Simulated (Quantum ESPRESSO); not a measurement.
# Infrared and Raman spectrum of HBr from first principles

HBr, orthorhombic, space group Cmc2₁ (No. 36), with a = 5.957 Å, b = 4.976 Å and c = 5.032 Å. Zone-centre modes computed with LDA in Quantum ESPRESSO (a plane-wave cutoff of 844 eV and 6 × 6 × 4 k-points), at the computed lattice constants. Each line is drawn with a width of 10 cm⁻¹, chosen for the plot; the lines are those of transverse modes, and the longitudinal ones of polar modes lie higher.

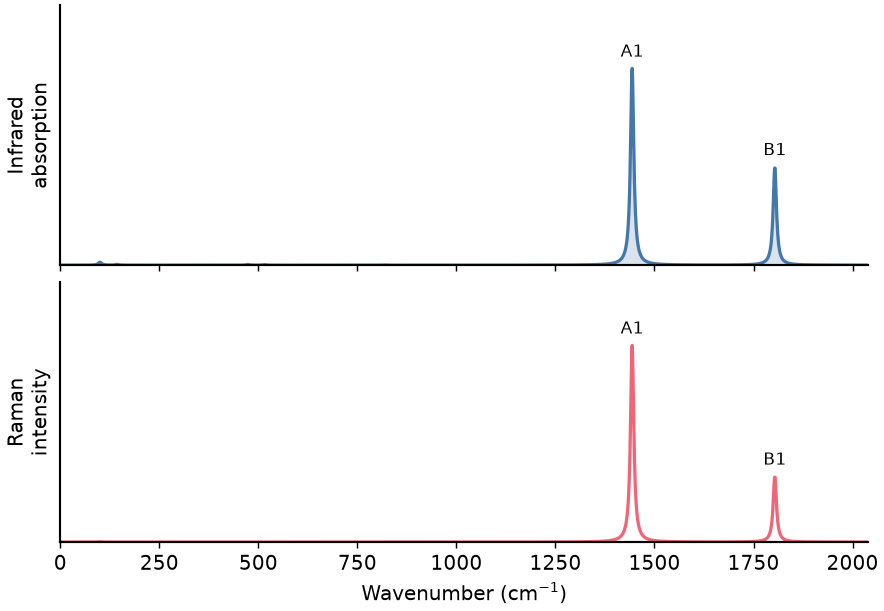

## Questions

1. At which wavenumber is the strongest infrared line?
2. How many lines does the infrared spectrum show, counting those above 3 % of the strongest?
3. Is there a mode that shows in both spectra, and what does that say about the crystal?

## Answers

1. 1443.6 cm⁻¹.
2. Two, although there are 9 optical modes at the zone centre.
3. Yes, at 1444 and 1804 cm⁻¹, so the crystal has no centre of inversion.

| frequency (cm⁻¹) | modes | symmetry | infrared (strongest = 100) | Raman (strongest = 100) |
| --- | --- | --- | --- | --- |
| 46.3 | 1 | A2 | 0 | 0 |
| 99.9 | 1 | A1 | 1.5 | 0.2 |
| 143.0 | 1 | B1 | 0.4 | 0.1 |
| 452.7 | 1 | A2 | 0 | 0 |
| 473.3 | 1 | A1 | 0.3 | 0 |
| 514.9 | 1 | B2 | 0.3 | 0 |
| 819.4 | 1 | B1 | 0.1 | 0 |
| 1443.6 | 1 | A1 | 100 | 100 |
| 1803.8 | 1 | B1 | 50 | 33 |

Measured cost of this study's runs, whether or not they are used above (LDA, HBr, 4 atoms, k-mesh 6×6×4, cutoff 62 Ry), on shared hosts:

| program | run | hardware | wall time |
| --- | --- | --- | --- |
| Quantum ESPRESSO's pw.x | SCF | 8 MPI ranks of Arm Neoverse V2 | 3.7 s |
| Quantum ESPRESSO's ph.x | phonons by linear response | 8 MPI ranks of Arm Neoverse V2 | 3.5 min |
| Quantum ESPRESSO's dynmat.x | zone-centre modes, IR and Raman | 1 thread of Arm Neoverse V2 | 0.48 s |

Each time is that of one step. Some steps read the files of earlier runs, which need not all be listed here.

[This study's Quantum ESPRESSO runs used a patched development version (8.0dev).]
